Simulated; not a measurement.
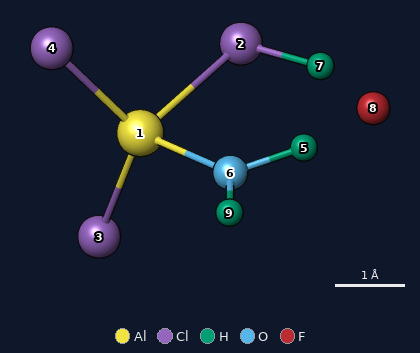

Fig. 1: The input geometry (ball-and-stick view, seen at a tilt; atoms are numbered from 1 in the order of the input). Sticks mark near contacts.

## Geometry relaxation of AlH3Cl3OF

System: AlH3Cl3OF.
Method: RKS PBE0-D4/def2-SVP.

The input holds or restrains some coordinates. Forces given for the steps count only the free coordinates. Figures and captions count atoms from 1; the log counts them from 0 in places.

Log:
```
Functional definition: PBE0
  name "PBE0"
  cite "Adamo & Barone, J. Chem. Phys. 110, 6158 (1999) doi:10.1063/1.478522"
  cite "Perdew, Burke & Ernzerhof, Phys. Rev. Lett. 77, 3865 (1996) doi:10.1103/PhysRevLett.77.3865"
  parent pbe
  parameter a = 0.25
  parameter kappa = 0.804
  parameter beta = 0.06672455060314922
  exchange = (1 - a)*pbe_x(kappa = kappa, mu = beta*pi^2/3) + a*exact_x
  correlation = pbe_c(beta = beta)
1135 factors; integrals over basis functions are off by at most 3.5e-4 eV
mean field evaluation 1: about -48942.2429 eV, gradient 5.0e1 eV
mean field evaluation 2: about -48939.0512 eV, gradient 6.7e1 eV
mean field evaluation 4: about -48946.4277 eV, gradient 1.3e0 eV
mean field evaluation 8: about -48946.4516 eV, gradient 4.2e-2 eV
mean field -48946.45165222 eV, -1798.7489211225 hartree, gradient 4.6e-5 eV, S^2 0.000000; 0 other end points of the search recorded, 0 dependent functions left out
the calculation of the forces begins
reference -48946.45167898 eV, -1798.7489221058 hartree; 42, 42 occupied and 73, 73 virtual orbitals, 1135 factors
relax step   1: F+E_penalty+E_count = -48946.68783428 eV  Δ(F+E_penalty+E_count) = +0.000e0 eV  max|allowed force component| = 8.667e-1 eV/Å  Δτ_max = 0.0000 Å  (25 SCF iters, accepted)
  distance Al 0 - O 5 held at 1.807632 Å   reaction = +3.5211e-1 eV/Å
  distance H 4 - F 7 held at 1.235177 Å   reaction = +9.6391e-1 eV/Å
  distance Cl 1 - H 6 held at 1.393077 Å   reaction = -1.1978e0 eV/Å
  distance Al 0 - Cl 1 held at 2.268483 Å   reaction = -1.3652e-1 eV/Å
  distance H 4 - O 5 held at 1.140227 Å   reaction = +4.1545e-1 eV/Å
  distance H 6 - F 7 held at 1.373330 Å   reaction = +1.2329e0 eV/Å
these checks for a lower state are left out or cut short: starts, cluster_reference, orbital_swaps, neighbouring_geometries, increment
1135 factors; integrals over basis functions are off by at most 3.5e-4 eV
mean field evaluation 16: about -48946.5277 eV, gradient 6.6e-2 eV
mean field -48946.54826199 eV, -1798.7524714662 hartree, gradient 1.5e-5 eV, S^2 0.000000; 0 other end points of the search recorded, 0 dependent functions left out
[... from here on the field's lines of each further geometry are left out, up to the last ...]
relax step   2: F+E_penalty+E_count = -48946.78103536 eV  Δ(F+E_penalty+E_count) = -9.320e-2 eV  max|allowed force component| = 1.939e-1 eV/Å  Δτ_max = 0.0572 Å  (29 SCF iters, accepted)
relax step   3: F+E_penalty+E_count = -48946.78620465 eV  Δ(F+E_penalty+E_count) = -5.169e-3 eV  max|allowed force component| = 1.541e-1 eV/Å  Δτ_max = 0.0122 Å  (31 SCF iters, accepted)
relax step   4: F+E_penalty+E_count = -48946.79427501 eV  Δ(F+E_penalty+E_count) = -8.070e-3 eV  max|allowed force component| = 7.855e-2 eV/Å  Δτ_max = 0.1602 Å  (29 SCF iters, accepted)
relax step   5: F+E_penalty+E_count = -48946.79678043 eV  Δ(F+E_penalty+E_count) = -2.505e-3 eV  max|allowed force component| = 2.476e-1 eV/Å  Δτ_max = 0.0992 Å  (29 SCF iters, accepted)
relax step   6: F+E_penalty+E_count = -48946.79762890 eV  Δ(F+E_penalty+E_count) = -8.485e-4 eV  max|allowed force component| = 5.782e-1 eV/Å  Δτ_max = 0.2000 Å  (28 SCF iters, accepted)
relax step   7: F+E_penalty+E_count = -48946.61174847 eV  Δ(F+E_penalty+E_count) = +1.859e-1 eV  max|allowed force component| = 2.856e0 eV/Å  Δτ_max = 0.1948 Å  (30 SCF iters, rejected (line search))
the calculation of the forces begins
reference -48946.56936577 eV, -1798.7532470158 hartree; 42, 42 occupied and 73, 73 virtual orbitals, 1135 factors
relax step   8: F+E_penalty+E_count = -48946.80353802 eV  Δ(F+E_penalty+E_count) = -5.909e-3 eV  max|allowed force component| = 2.136e-2 eV/Å  Δτ_max = 0.0390 Å  (30 SCF iters, accepted)
  distance Al 0 - O 5 held at 1.807632 Å   reaction = -1.5243e-1 eV/Å
  distance H 4 - F 7 held at 1.235177 Å   reaction = +8.5951e-1 eV/Å
  distance Cl 1 - H 6 held at 1.393077 Å   reaction = -1.1170e0 eV/Å
  distance Al 0 - Cl 1 held at 2.268483 Å   reaction = -3.2377e-1 eV/Å
  distance H 4 - O 5 held at 1.140227 Å   reaction = +2.2269e-2 eV/Å
  distance H 6 - F 7 held at 1.373330 Å   reaction = +1.3009e0 eV/Å
1135 factors; integrals over basis functions are off by at most 3.6e-4 eV
mean field evaluation 64: about -48946.5500 eV, gradient 1.1e-1 eV
```

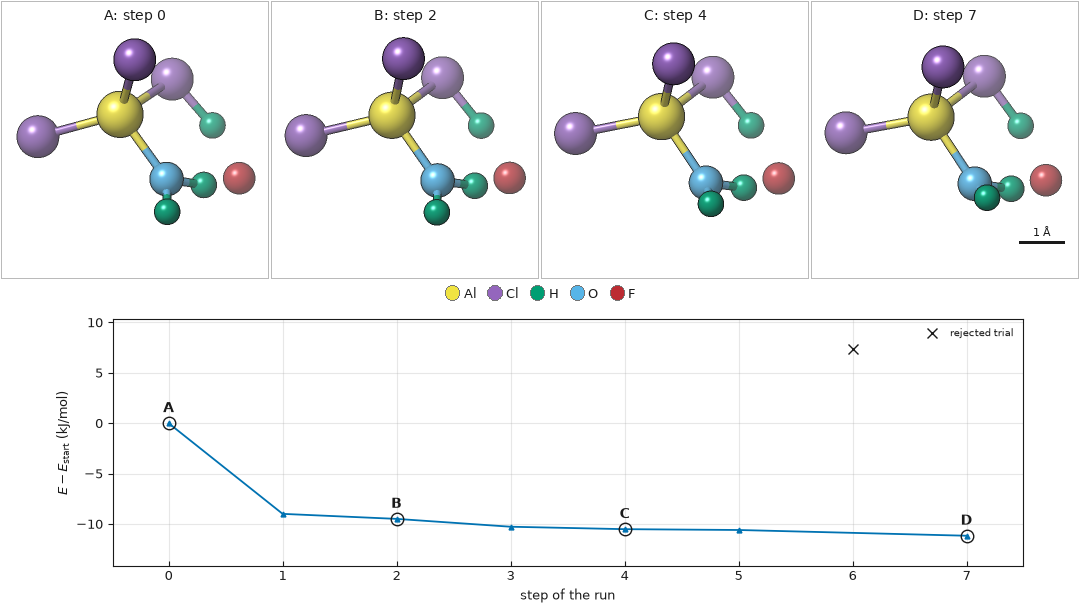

Fig. 2: Frames of the restrained relaxation (ball-and-stick view, seen at a tilt) above the curves, on which the letters mark them (the first geometry is step 0 here and step 1 in the log).

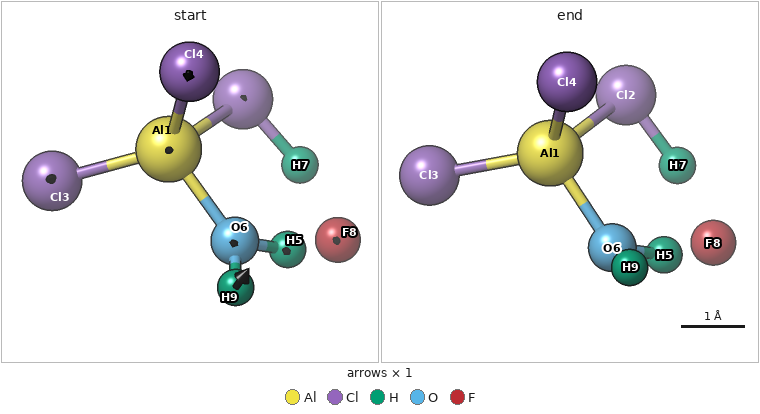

Fig. 3: Before (left) and after (right) the restrained relaxation, at one scale (ball-and-stick view, seen at a tilt). The black arrows give the displacements, at true length. After 7 geometry steps the energy has fallen by 11.2 kJ/mol. Largest force component: 0.87 eV/Å at the start, 0.021 eV/Å at the end. The line search rejected the trial step at point 6 (counted from 0) and went back. The atom that moves furthest after the best rigid fit is H9 (0.45 Å). Largest moves by element: H 0.45 Å, Cl 0.19 Å, O 0.12 Å, F 0.11 Å, Al 0.10 Å. Among the contacts that change: Al1–Cl4 2.042 → 2.099 Å, Al1–Cl3 2.042 → 2.092 Å, O6–H9 0.959 → 0.964 Å. Among the angles that change: Al1–O6–H9 132.1° → 119.9°, Al1–Cl2–H7 98.2° → 92.0°, Cl2–Al1–O6 91.5° → 96.0°. (Atoms are counted from 1 in the order of the input.)

```
mean field -48946.56933927 eV, -1798.7532460418 hartree, gradient 1.3e-5 eV, S^2 0.000000; 1 other end points of the search recorded, 0 dependent functions left out
the calculation of the forces begins
reference -48946.56936577 eV, -1798.7532470158 hartree; 42, 42 occupied and 73, 73 virtual orbitals, 1135 factors
Total energy: -48946.80356452 eV, -1798.7618536612 hartree
Atom 0 at    -0.527586    -0.290984    -0.961041 Å, force    -0.258392    -0.180793    -0.147861 eV/Å
Atom 1 at     1.241186     1.127010    -1.043207 Å, force     0.049139     0.328446    -1.103062 eV/Å
Atom 2 at    -0.016223    -1.993197    -2.064608 Å, force     0.001727     0.002347     0.003141 eV/Å
Atom 3 at    -2.279756     0.772421    -1.415704 Å, force     0.001046    -0.001948    -0.001535 eV/Å
Atom 4 at     0.412476    -0.078286     1.363525 Å, force     0.691499     0.441255     0.180856 eV/Å
Atom 5 at    -0.466520    -0.565189     0.824628 Å, force     0.031699    -0.012786     0.152105 eV/Å
Atom 6 at     1.490244     0.972982     0.318744 Å, force     0.141185    -0.494128     2.335703 eV/Å
Atom 7 at     1.423151     0.578833     1.632585 Å, force    -0.636546    -0.084543    -1.433688 eV/Å
Atom 8 at    -1.276973    -0.523591     1.344978 Å, force    -0.021359     0.002151     0.014342 eV/Å
Dipole moment:    -0.144416     0.097412     0.329635 e Å
```

Trajectory as extended XYZ (Å, eV, eV/Å), 8 frames, from step=1 to step=8:
```
9
Properties=species:S:1:pos:R:3:forces:R:3 step=1 energy=-48946.68783
Al   -0.6019   -0.2602   -1.0160    0.3948   0.1168   0.9921
Cl    1.2538    1.0445   -1.0282    0.2899   0.4372  -1.3485
Cl   -0.1342   -2.0103   -1.9586    0.1480  -0.8667  -0.5836
Cl   -2.1977    0.9106   -1.5178   -0.8367   0.5316  -0.3714
H     0.3557    0.0240    1.3462    0.7071   0.5026  -0.0553
O    -0.5049   -0.4621    0.7777    0.2369   0.0705   0.4863
H     1.5345    1.0039    0.3357   -0.2219  -0.5449   2.3173
F     1.3661    0.6636    1.6555   -0.4256  -0.0769  -1.3168
H    -1.0714   -0.9140    1.4054   -0.2924  -0.1702  -0.1201
9
Properties=species:S:1:pos:R:3:forces:R:3 step=2 energy=-48946.78103
Al   -0.5627   -0.2406   -0.9793   -0.3800  -0.2640  -0.0593
Cl    1.2864    1.0715   -1.0507    0.0696   0.2415  -1.1219
Cl   -0.1491   -2.0300   -2.0032   -0.0196   0.1139   0.0531
Cl   -2.2240    0.9122   -1.5554    0.1006  -0.0616   0.0276
H     0.3628    0.0270    1.3733    0.7243   0.4745   0.0771
O    -0.4984   -0.4674    0.8129    0.1919   0.0830   0.3034
H     1.4944    0.9797    0.3237    0.0636  -0.3609   2.3772
F     1.3777    0.6713    1.6569   -0.6006  -0.1590  -1.4634
H    -1.0872   -0.9236    1.4216   -0.1498  -0.0674  -0.1939
9
Properties=species:S:1:pos:R:3:forces:R:3 step=3 energy=-48946.78620
Al   -0.5644   -0.2434   -0.9751   -0.3189  -0.2200  -0.0270
Cl    1.2841    1.0694   -1.0518    0.0773   0.2455  -1.1144
Cl   -0.1493   -2.0246   -2.0029   -0.0070   0.0352   0.0211
Cl   -2.2192    0.9091   -1.5537    0.0304  -0.0208   0.0136
H     0.3659    0.0288    1.3739    0.7193   0.4638   0.1315
O    -0.4966   -0.4674    0.8173    0.1536   0.0647   0.2342
H     1.4948    0.9807    0.3224    0.0708  -0.3557   2.3668
F     1.3810    0.6735    1.6561   -0.6204  -0.1694  -1.4718
H    -1.0963   -0.9261    1.4138   -0.1051  -0.0434  -0.1541
9
Properties=species:S:1:pos:R:3:forces:R:3 step=4 energy=-48946.79428
Al   -0.5425   -0.2577   -0.9781   -0.2771  -0.2228  -0.0131
Cl    1.2862    1.0827   -1.0509    0.0602   0.2521  -1.1391
Cl   -0.1163   -2.0248   -2.0240   -0.0011   0.0601   0.0007
Cl   -2.2447    0.8609   -1.4785    0.0126   0.0029  -0.0327
H     0.3874    0.0032    1.3761    0.6941   0.4418   0.1978
O    -0.4669   -0.4987    0.8117   -0.0042  -0.0486   0.1711
H     1.4932    0.9835    0.3231    0.1037  -0.3800   2.3842
F     1.3967    0.6586    1.6540   -0.6554  -0.1597  -1.4903
H    -1.1932   -0.8076    1.3664    0.0672   0.0543  -0.0786
9
Properties=species:S:1:pos:R:3:forces:R:3 step=5 energy=-48946.79678
Al   -0.5400   -0.2724   -0.9619   -0.2077  -0.1925  -0.1479
Cl    1.2763    1.0835   -1.0535    0.0625   0.2728  -1.1101
Cl   -0.0916   -2.0058   -2.0526   -0.0108   0.0322   0.0261
Cl   -2.2543    0.8326   -1.4605    0.0243  -0.0152   0.0327
H     0.3994   -0.0178    1.3869    0.7341   0.4825   0.1804
O    -0.4484   -0.5328    0.8245   -0.2877  -0.1040   0.1804
H     1.4939    0.9834    0.3188    0.1062  -0.3897   2.3547
F     1.4044    0.6509    1.6483   -0.6687  -0.1703  -1.4402
H    -1.2397   -0.7215    1.3501    0.2476   0.0843  -0.0762
9
Properties=species:S:1:pos:R:3:forces:R:3 step=6 energy=-48946.79763
Al   -0.5173   -0.2986   -0.9585   -0.3224  -0.1379  -0.1552
Cl    1.2575    1.1116   -1.0452    0.0635   0.2946  -1.1099
Cl   -0.0422   -1.9961   -2.0793    0.0393  -0.0389  -0.0162
Cl   -2.2677    0.7757   -1.3979    0.0060   0.0097   0.0026
H     0.4127   -0.0822    1.3593    0.6332   0.4867   0.2302
O    -0.4618   -0.5829    0.8257    0.6402  -0.0545  -0.2291
H     1.4865    0.9887    0.3235    0.0937  -0.4731   2.3470
F     1.3981    0.6077    1.6399   -0.5754  -0.1277  -1.4508
H    -1.2657   -0.5240    1.3325   -0.5782   0.0411   0.3813
9
Properties=species:S:1:pos:R:3:forces:R:3 step=7 energy=-48946.61175 accepted=F
Al   -0.4997   -0.3228   -0.9663   -0.4145  -0.1010  -0.1203
Cl    1.2354    1.1367   -1.0389    0.0789   0.3527  -1.1397
Cl    0.0243   -1.9929   -2.1021    0.0232  -0.0341  -0.0401
Cl   -2.2831    0.7360   -1.3322    0.0431  -0.0215  -0.0442
H     0.4319   -0.1433    1.3305    0.5240   0.4410   0.2382
O    -0.4590   -0.6329    0.8141   -2.7316   0.9777   2.0084
H     1.4805    0.9914    0.3247    0.0815  -0.5627   2.3409
F     1.3973    0.5674    1.6283   -0.4608  -0.0470  -1.4351
H    -1.3277   -0.3396    1.3418    2.8562  -1.0051  -1.8082
9
Properties=species:S:1:pos:R:3:forces:R:3 step=8 energy=-48946.80354
Al   -0.5276   -0.2910   -0.9610   -0.2584  -0.1808  -0.1479
Cl    1.2412    1.1270   -1.0432    0.0491   0.3284  -1.1031
Cl   -0.0162   -1.9932   -2.0646    0.0017   0.0023   0.0031
Cl   -2.2798    0.7724   -1.4157    0.0010  -0.0019  -0.0015
H     0.4125   -0.0783    1.3635    0.6915   0.4413   0.1809
O    -0.4665   -0.5652    0.8246    0.0317  -0.0128   0.1521
H     1.4902    0.9730    0.3187    0.1412  -0.4941   2.3357
F     1.4232    0.5788    1.6326   -0.6365  -0.0845  -1.4337
H    -1.2770   -0.5236    1.3450   -0.0214   0.0022   0.0143
```

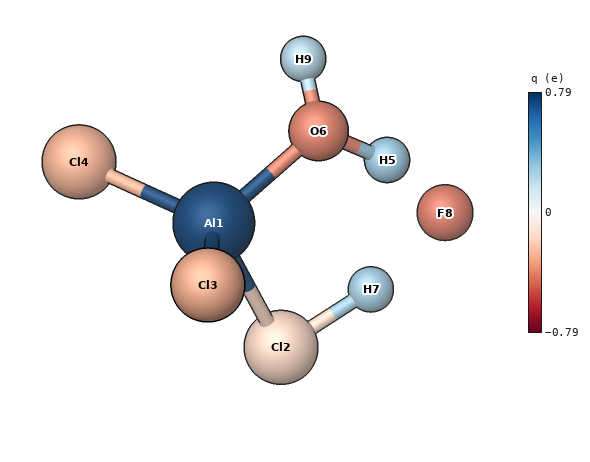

Fig. 4: Mulliken charges, as the colour of each atom (ball-and-stick view, seen at a tilt; atoms are numbered from 1 in the order of the input). By element: Al +0.75, Cl −0.29 to −0.17, H +0.24 to +0.31, O −0.41 and F −0.45 e.

The run was set up as follows.

Input:
```yaml
crystal:
  periodic: [false, false, false]
  atoms:
    - {symbol: Al, position_ang: [-0.601900, -0.260200, -1.016000]}
    - {symbol: Cl, position_ang: [1.253800, 1.044500, -1.028200]}
    - {symbol: Cl, position_ang: [-0.134200, -2.010300, -1.958600]}
    - {symbol: Cl, position_ang: [-2.197700, 0.910600, -1.517800]}
    - {symbol: H, position_ang: [0.355700, 0.024000, 1.346200]}
    - {symbol: O, position_ang: [-0.504900, -0.462100, 0.777700]}
    - {symbol: H, position_ang: [1.534500, 1.003900, 0.335700]}
    - {symbol: F, position_ang: [1.366100, 0.663600, 1.655500]}
    - {symbol: H, position_ang: [-1.071400, -0.914000, 1.405400]}
basis:
  gaussian: {orbitals: def2-SVP}
hamiltonian: {xc: pbe0, dispersion: d4}
relax: {f_tol: 0.04, max_steps: 150, escape_saddle: false, constraints: [{distance: [0, 5]}, {distance: [4, 7]}, {distance: [1, 6]}, {distance: [0, 1]}, {distance: [4, 5]}, {distance: [6, 7]}]}
```

Launch command:
```bash
dft run in.yaml --threads 8 --pin off --events-out ev --progress --plain --max-ram 19148MiB
```

Key numbers:

```csv
quantity,value
outcome,converged under the restraints of the input
total energy,−48946.8036 eV
mean-field energy,−48946.5694 eV
dispersion energy,−0.2342 eV
SCF solution under orbital rotations,stable
"largest force (length of the vector) at the end, held atoms and coordinates included",2.392 eV/Å
dipole moment,1.79 D
hardware,"8 threads of Arm Neoverse V1, 23 GiB of memory available, shared host"
wall time,13 s (CPU time 78 s)
peak memory,0.31 GiB
```
